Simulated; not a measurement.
# Single-point calculation, with input and output: Al16NO23 (charge −1) (part 1 of 2)

The run: single-point calculation of Al16NO23 (defect cell, 40 atoms in the cell, total charge −1). Method and program: DFT PBE, scalar-relativistic, plane waves, PAW, spin-polarised.

The structure derives from a Materials Project entry. Figures and captions count atoms from 1; the log counts them from 0 in places.

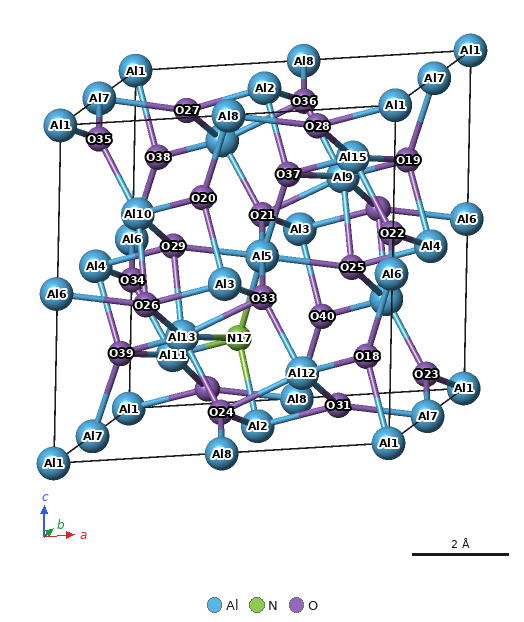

Fig. 1: The input geometry (ball-and-stick view of the cell of the calculation, seen slightly off an axis; atoms are numbered from 1 in the order of the input). Near neighbours in the crystal (not all of them lie inside the picture): Al has 6 O at 1.81 to 2.04 Å; Al has 1 N at 1.85 to 2.14 Å and 5 O at 1.81 to 2.09 Å; N has 4 Al at 1.85 to 2.14 Å; O has 4 Al at 1.81 to 2.09 Å.

Results in brief

| quantity | value |
| --- | --- |
| outcome | converged |
| electrons treated | 192 |
| free energy | −22079.7237 eV |
| Fermi energy | 11.546 eV |
| gap on the k-point mesh | 3.04 eV |
| net moment of the cell | 0.00 μB |
| integrated absolute moment | 0.00 μB |
| largest force (length of the vector) | 3.183 eV/Å |
| hardware | 4 threads of Arm Neoverse V2, 24 GiB of memory available, shared host |
| wall time | 3 min (CPU time 12 min) |
| peak memory | 1.8 GiB |

Notes

The program warns: some starting moments were not kept.

Input
```yaml
crystal:
  lattice:
    - [-4.7976, -2.769896, 4.462709]
    - [4.7976, -2.769896, 4.462709]
    - [0.0, 5.539791, 4.462709]
  atoms:
    - { symbol: Al, position: [-0.0017358518, 0.0016918172, -0.0008078791] }
    - { symbol: Al, position: [0.4962200316, 0.4992958522, -0.0010296179], spin: 0.2 }
    - { symbol: Al, position: [0.5002298648, -0.0030324563, 0.5008460255] }
    - { symbol: Al, position: [0.0023699708, 0.5014500484, 0.500957655] }
    - { symbol: Al, position: [0.4990758639, 0.4984002408, 0.50209201], spin: 0.2 }
    - { symbol: Al, position: [-0.0026983719, 0.0006003404, 0.5007472092] }
    - { symbol: Al, position: [0.002529709, 0.5019144403, -0.0021156689] }
    - { symbol: Al, position: [0.5008621126, -0.0009485556, -0.0012066437] }
    - { symbol: Al, position: [0.6931411665, 0.693391274, 0.6943861433] }
    - { symbol: Al, position: [0.1932625429, 0.1920681289, 0.6943627853] }
    - { symbol: Al, position: [0.1929378805, 0.7034972529, 0.1940828022], spin: 0.2 }
    - { symbol: Al, position: [0.6935974482, 0.1950182852, 0.1936519865] }
    - { symbol: Al, position: [0.30935675, 0.2976758412, 0.30810584], spin: 0.2 }
    - { symbol: Al, position: [0.8053427526, 0.8051522824, 0.3066861838] }
    - { symbol: Al, position: [0.80691551, 0.3073684132, 0.8065693889] }
    - { symbol: Al, position: [0.3047470823, 0.8071288618, 0.8058149553] }
    - { symbol: "N", position: [0.4183294795, 0.5699309916, 0.252642047], spin: 0.51 }
    - { symbol: O, position: [0.9143891337, 0.0604021835, 0.2519384294] }
    - { symbol: O, position: [0.9150293923, 0.5602229192, 0.7516103409] }
    - { symbol: O, position: [0.4151168265, 0.0591952944, 0.751498588] }
    - { symbol: O, position: [0.4421509102, 0.7475522861, 0.5875282745] }
    - { symbol: O, position: [0.9405341703, 0.2489445342, 0.5838863049] }
    - { symbol: O, position: [0.9414065916, 0.7484136775, 0.0854354029] }
    - { symbol: O, position: [0.4411321177, 0.2457885404, 0.0844580486] }
    - { symbol: O, position: [0.749459391, 0.5828711803, 0.4404924001] }
    - { symbol: O, position: [0.2470554971, 0.080649489, 0.4411664447] }
    - { symbol: O, position: [0.24572666, 0.5857326265, 0.9340336339] }
    - { symbol: O, position: [0.7478597574, 0.0850746573, 0.9399438497] }
    - { symbol: O, position: [0.2521264638, 0.4129005676, 0.5603328205] }
    - { symbol: O, position: [0.7510798199, 0.9148654944, 0.5599319162] }
    - { symbol: O, position: [0.7544204762, 0.4151678949, 0.058980394] }
    - { symbol: O, position: [0.2501781248, 0.9205354025, 0.0559219429] }
    - { symbol: O, position: [0.5589233721, 0.2472566506, 0.4166654678] }
    - { symbol: O, position: [0.0557131816, 0.753885387, 0.4164507953] }
    - { symbol: O, position: [0.0592136394, 0.2529991405, 0.9147382287] }
    - { symbol: O, position: [0.5592682955, 0.7524505077, 0.9157199032] }
    - { symbol: O, position: [0.5847887973, 0.4396747374, 0.7485560598] }
    - { symbol: O, position: [0.0830349353, 0.9417180919, 0.7476575349] }
    - { symbol: O, position: [0.0944594813, 0.4423013035, 0.2472834249], spin: 0.09 }
    - { symbol: O, position: [0.5839870223, 0.9380605117, 0.2474994111] }
magnetization:
  spin_polarized: true
total_charge: -1
basis:
  ecutwfc: 420
  fft_grid_basis: typed
kpoints:
  mp_grid: { grid: [3, 3, 3] }
hamiltonian:
  xc: pbe
  pseudopotentials: { kind: paw }
scf:
  occupations: { method: gaussian, width: 0.05 }
output:
  forces: true
  stress: false
  eigenvalues: true
  bader: true
  write_density: true
  volumetric_format: npy
  populations: true
```

Launched with:
```bash
dft run input.yaml --threads 4 --pin off --max-ram 10240MiB --backend cpu --events-out ev --progress --plain --runs-dir out
```

Log
```
Engine: dft, aarch64-unknown-linux-gnu
Pseudopotentials: kind: paw
Pseudopotential: Al, paw, valence charge 3, recommended cutoff 420 eV (normal), Al.paw
Pseudopotential: N, paw, valence charge 5, recommended cutoff 420 eV (normal), N.paw
Pseudopotential: O, paw, valence charge 6, recommended cutoff 420 eV (normal), O.paw
Functional definition: PBE
  parameter kappa = 0.804
  parameter beta = 0.06672455060314922
  exchange = pbe_x(kappa = kappa, mu = beta*pi^2/3)
  correlation = pbe_c(beta = beta)
Crystal: 40 atoms, lattice volume = 355.826 Å³
Basis set: ecut = 420 eV, 6945 PW (Γ), exchange–correlation on 96×96×96 points (8 copies of the dense FFT grid, shifted against one another)
Bands: 137, of which v1, the nominal top of the filled ones, is band 96 counted from 1 (95 counted from 0)
Symmetry: 1 space group operations
Space group: P1 (ITA 1), of the structure as read, at distance tolerance 7.1e-5 Å
Magnetic group: BNS 1.1 (UNI 1), of the structure as read, at distance tolerance 7.1e-5 Å
k-points: 14 of 27 (time reversal used)
Non-local potential: Al, projectors of the file, l = 0: 2, l = 1: 2, l = 2: 1
Non-local potential: N, projectors of the file, l = 0: 2, l = 1: 2, l = 2: 1
Non-local potential: O, projectors of the file, l = 0: 2, l = 1: 2, l = 2: 1
PAW form: soft (Blöchl's): semilocal exchange-correlation on the pseudo side does not see the compensation charge
PAW one-centre angular grid: Al, 110 points (default); XC on 64 Gauss nodes
PAW one-centre angular grid: N, 110 points (default); XC on 64 Gauss nodes
PAW one-centre angular grid: O, 110 points (default); XC on 64 Gauss nodes
Initial density: superposition of atomic densities (chi_scale 0.1, normalization cell, long waves kept (reshape's long-wave potential 0.25 eV rms))
Starting moments: Σ|m| = 1.4 μB on 6 of 40 sites
Initial wavefunctions: pseudopotential atomic-orbital guess
Functional: x = pbe(κ = 0.804, μ = 0.2195149727645171), c = pbe(β = 0.06672455060314922)
SCF iter   1: F=—  HF=-22097.686629 eV  |F-HF|=—  |Δ(HF+E_count)|=         —  Δρ=6.45e-2 (↑5.77e-2 ↓6.45e-2)  dr2=6.09e1  dr2_m=1.59e-1  M=0.000 μB ∫|m|=0.179 μB  β_m=0.30  ethr=3.10e-3  ⟨swp⟩=7.2  Hψ=18520  notcnv=0  defer=348
preconditioner: auto → Resta (q_TF=auto, 2.462 Å⁻¹)  ε∞=3.3  [insulator: Δε(μ)=6.861 eV  Ē_g=18.114 eV  σ=0.050 eV  W_gap=1.00  n_scr=86 (ndim 8)  ℏωp=27.3 eV  f_vac=0.000  D(μ)=0.00/eV (n_scr^D=0)  ε∞_Penn≈3.3]
spin=Collinear: Resta preconditioning applied to the charge; magnetization (m = ρ↑ − ρ↓) channel mixes plain (no charge-response kernel on spin).
SCF iter   2: F=—  HF=-22084.407394 eV  |F-HF|=—  |Δ(HF+E_count)|=    1.33e1  Δρ=3.21e-2 (↑2.83e-2 ↓3.21e-2)  dr2=1.70e1  dr2_m=7.74e-2  M=0.000 μB ∫|m|=0.145 μB  β_m=0.30  ethr=3.10e-3  ⟨swp⟩=2.5  Hψ=7041  notcnv=0  defer=988
SCF iter   3: F=—  HF=-22080.137298 eV  |F-HF|=—  |Δ(HF+E_count)|=    4.27e0  Δρ=1.76e-2 (↑1.76e-2 ↓1.64e-2)  dr2=2.38e0  dr2_m=4.02e-2  M=0.000 μB ∫|m|=0.119 μB  β_m=0.30  ethr=3.10e-3  ⟨swp⟩=2.1  Hψ=6635  notcnv=0  defer=990
SCF iter   4: F=—  HF=-22079.691071 eV  |F-HF|=—  |Δ(HF+E_count)|=   4.46e-1  Δρ=4.25e-3 (↑3.94e-3 ↓4.25e-3)  dr2=1.47e-1  dr2_m=2.01e-2  M=0.000 μB ∫|m|=0.093 μB  β_m=0.30  ethr=1.24e-3  ⟨swp⟩=2.1  Hψ=6628  notcnv=0  defer=992
SCF iter   5: F=—  HF=-22079.705838 eV  |F-HF|=—  |Δ(HF+E_count)|=   1.48e-2  Δρ=2.53e-3 (↑2.53e-3 ↓2.33e-3)  dr2=2.85e-2  dr2_m=1.08e-2  M=0.000 μB ∫|m|=0.073 μB  β_m=0.30  ethr=7.68e-5  ⟨swp⟩=3.0  Hψ=7063  notcnv=0  defer=995
SCF iter   6: F=—  HF=-22079.716949 eV  |F-HF|=—  |Δ(HF+E_count)|=   1.11e-2  Δρ=1.46e-3 (↑1.44e-3 ↓1.46e-3)  dr2=2.39e-3  dr2_m=5.91e-3  M=0.000 μB ∫|m|=0.057 μB  β_m=0.30  ethr=1.48e-5  ⟨swp⟩=2.0  Hψ=5021  notcnv=0  defer=995
SCF iter   7: F=—  HF=-22079.720120 eV  |F-HF|=—  |Δ(HF+E_count)|=   3.17e-3  Δρ=1.05e-3 (↑1.05e-3 ↓1.02e-3)  dr2=6.97e-4  dr2_m=3.30e-3  M=0.000 μB ∫|m|=0.045 μB  β_m=0.30  ethr=1.25e-6  ⟨swp⟩=2.0  Hψ=4908  notcnv=0  defer=995
Mixer restart at iter 7: flushing history
spin-set hold released at iteration 7 (site moments contracting): the magnetisation degrees of freedom join the quasi-Newton model from the next iteration; the mixer history was flushed
SCF iter   8: F=—  HF=-22079.721336 eV  |F-HF|=—  |Δ(HF+E_count)|=   1.22e-3  Δρ=7.82e-4 (↑7.82e-4 ↓7.71e-4)  dr2=3.99e-4  dr2_m=1.85e-3  M=0.000 μB ∫|m|=0.035 μB  β_m=0.65  ethr=3.63e-7  ⟨swp⟩=2.0  Hψ=4885  notcnv=0  defer=995
SCF iter   9: F=—  HF=-22079.722988 eV  |F-HF|=—  |Δ(HF+E_count)|=   1.65e-3  Δρ=8.38e-5 (↑8.38e-5 ↓6.05e-5)  dr2=2.35e-5  dr2_m=1.14e-5  M=0.000 μB ∫|m|=0.004 μB  β_m=0.68  ethr=2.08e-7  ⟨swp⟩=3.0  Hψ=6566  notcnv=0  defer=995
SCF iter  10: F=—  HF=-22079.723657 eV  |F-HF|=—  |Δ(HF+E_count)|=   6.70e-4  Δρ=3.42e-5 (↑2.69e-5 ↓3.42e-5)  dr2=5.02e-6  dr2_m=2.07e-6  M=0.000 μB ∫|m|=0.002 μB  β_m=0.76  ethr=1.22e-8  ⟨swp⟩=2.5  Hψ=5918  notcnv=0  defer=995
SCF iter  11: F=—  HF=-22079.723663 eV  |F-HF|=—  |Δ(HF+E_count)|=   5.11e-6  Δρ=7.30e-6 (↑7.30e-6 ↓5.06e-6)  dr2=3.99e-7  dr2_m=4.58e-8  M=0.000 μB ∫|m|=0.000 μB  β_m=0.80  ethr=2.62e-9  ⟨swp⟩=2.5  Hψ=4957  notcnv=0  defer=995
SCF iter  12: F=—  HF=-22079.723663 eV  |F-HF|=—  |Δ(HF+E_count)|=   3.11e-7  Δρ=3.63e-6 (↑3.63e-6 ↓3.24e-6)  dr2=1.11e-7  dr2_m=1.25e-9  M=0.000 μB ∫|m|=0.000 μB  β_m=0.69  ethr=5.21e-11  ⟨swp⟩=20.5  Hψ=27813  notcnv=0
SCF iter  13: F=—  HF=-22079.723663 eV  |F-HF|=—  |Δ(HF+E_count)|=   6.48e-9  Δρ=9.48e-7 (↑8.17e-7 ↓9.48e-7)  dr2=6.59e-9  dr2_m=1.49e-9  M=0.000 μB ∫|m|=0.000 μB  β_m=0.85  ethr=5.21e-11  ⟨swp⟩=3.9  Hψ=9173  notcnv=0
SCF iter  14: F=-22079.723663 eV  HF=-22079.723663 eV  |F-HF|=1.46e-10  |Δ(HF+E_count)|=   9.36e-9  Δρ=2.76e-7 (↑2.19e-7 ↓2.76e-7)  dr2=5.73e-10  dr2_m=3.93e-11  M=0.000 μB ∫|m|=0.000 μB  ethr=3.43e-12  ⟨swp⟩=3.0  Hψ=8300  notcnv=0
SCF 1 converged in 14 iterations: F = -22079.723663 eV  dr2 = 5.73e-10
  greatest PAW one-centre occupation: 0.862 electrons in one spin orbital (limit 2), on the O atom at site 20 (counted from 0), in its partial waves of l = 0
```

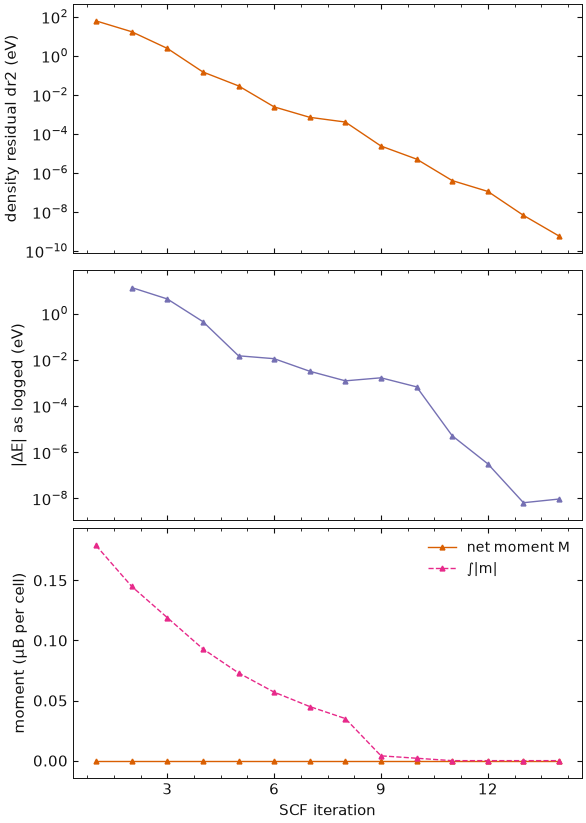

Fig. 2: Convergence of the self-consistent field: density residual dr2, size of the energy change and magnetic moment against the SCF iteration. The residual falls at every step. The net moment stays at 0.0 μB per cell, and ∫|m| falls to zero.

```
WARN: the starting moments were not kept: the SCF closed with an absolute magnetisation of 1.1e-5 μB, where they sum to 1.4 μB in size (6 sites). That is at most 0.1 of that sum. Measured as dr2_m measures the in/out step, that magnetisation stands 1.0e-11 eV from none, at or under the dr2_threshold of 1.0e-7 eV: it is no larger than a step whose dr2_m would equal this threshold. The system may hold no moment; this SCF shows only that its start led to no more than that. To try another start: raise the starting moments (crystal.atoms[].spin, magnetization.per_species, magnetization.initial_magnetization, or on a non-collinear deck that types none of these the spinor_matrix: blocks that start its atoms; where the total moment is fixed, keep their sum and leave initial_magnetization as it is; typed ones take the place of any that the run laid by itself, positive ones on a crystal's lanthanoids without a Hubbard term where scf.initial_density.shell_occupations: [] is typed) or, if the notice of its spin-set hold's release reads "site moments contracting" or "site moments show no strong build", lengthen the hold (scf.mixing.spin_hold: { on: { confirm: 4 } }). Each may lead to a state that holds a moment. A second SCF, from the converged charge density, with the starting moments and any scf.initial_density.shell_occupations laid on it anew, would have followed, and was not run: the deck does not ask for one (magnetization.retry_lost_moments is false, the default). To let it run, set magnetization.retry_lost_moments: true and run the deck again, where that key's refused combinations let it; where memory then withholds it, that run's warning says so.
SCF converged after 14 iterations
Magnetization: 0.0000 μB (96.0000 up, 96.0000 down)
Absolute magnetization: 0.0000 μB (∫|ρ↑−ρ↓|, with the PAW one-centre terms)
Spin contamination: 0.0000 ħ² per cell (⟨S²⟩ above its minimum at these occupations)
Per-site moments (μB) at R_I (Å): [(-1.2487670284980048e-8, 0.7828946218996273), (-1.159861273952475e-8, 0.786525417651055), (-2.2653811981938358e-8, 0.7813284382792212), (-1.4279414043013565e-8, 0.7845086757829078), (-1.0915308345423443e-8, 0.786467016896943), (-1.3151534903317439e-8, 0.7854702638149179), (-9.64828268796602e-9, 0.777245553206866), (-2.3026842658792492e-8, 0.7838057422230696), (-2.0467730827134815e-8, 0.7528453809230374), (-1.5397692825261035e-8, 0.7523313885255088), (1.6361135678610607e-8, 0.7473756485882155), (-3.001840285734665e-8, 0.7527529347551006), (-2.4021019704017456e-8, 0.7447570777963396), (-1.9889683397972305e-8, 0.7527023031708889), (-1.6390759008063225e-8, 0.752965577348226), (-2.5922157416436948e-8, 0.7470070624346942), (-1.895642859444942e-6, 0.7629652334230189), (2.6307697945387772e-8, 0.7527529347551006), (2.885225806620288e-8, 0.7528453809230374), (2.5546801855569918e-8, 0.7523313885255088), (1.8690958251147975e-7, 0.7511760453264337), (2.6910218697275018e-8, 0.7562567728641401), (1.6607292013859228e-7, 0.7545439141073641), (4.1757429211107705e-7, 0.7516465057121139), (1.9217942586521382e-7, 0.7536119434802443), (2.0023844464907395e-7, 0.7447570777963396), (3.708415976329988e-7, 0.7470070624346942), (2.569813835741592e-8, 0.7554799612794284), (3.6494127362212966e-7, 0.7525598163343523), (2.3803504815064256e-8, 0.7539598710293605), (1.9828681349024434e-7, 0.753205748517705), (2.3103984666838775e-7, 0.7473756485882155), (3.7856530059624976e-7, 0.7539135860657857), (2.3070680046713e-7, 0.754317547605946), (1.8937309378088044e-8, 0.7530662755718713), (1.9978889818353895e-7, 0.7537422052601891), (3.313382767230405e-7, 0.752965577348226), (2.5859860693205576e-8, 0.7548758035805361), (-7.176819068504161e-8, 0.7536014488727706), (2.0056126479478582e-8, 0.7527023031708889)]
Free energy (F): -22079.723663 eV
Harris-Foulkes:  -22079.723663 eV  (|F-HF|=1.46e-10)
Internal energy: -22079.723663 eV  (E = F + TS)
E sigma→0 (E₀):  -22079.723663 eV
Fermi energy:    11.545918 eV
--- Per-component energies (eV) ---
  E_band       = 157.353202
  E_kinetic    = 4709.313608
  E_local      = -8370.189610  (includes V_loc(G=0)·N_el)
  E_nonlocal   = 1299.814281
  E_hartree    = 3111.281196
  E_xc         = -2452.188819
  E_vxc        = -2785.095779  (∫ρ·V_xc dr)
  E_paw        = -11258.467631  (= ΣΔE_a)
  E_vpaw       = -919.109480  (= ΣTr[D̂ρ^β])
  E_aug_tail   = 0.058468  (compensation charges beyond the density's cutoff)
  E_ewald      = -9119.345155
  E_smearing   = -0.000000  (= −TS)
  E_closure    = 0.000000  (closes the sum)
  E_deformation_potential = -17.914050  (in the stress; not in F)
  Σ components = -22079.723663   (vs F -22079.723663, Δ=0.00e0)
```
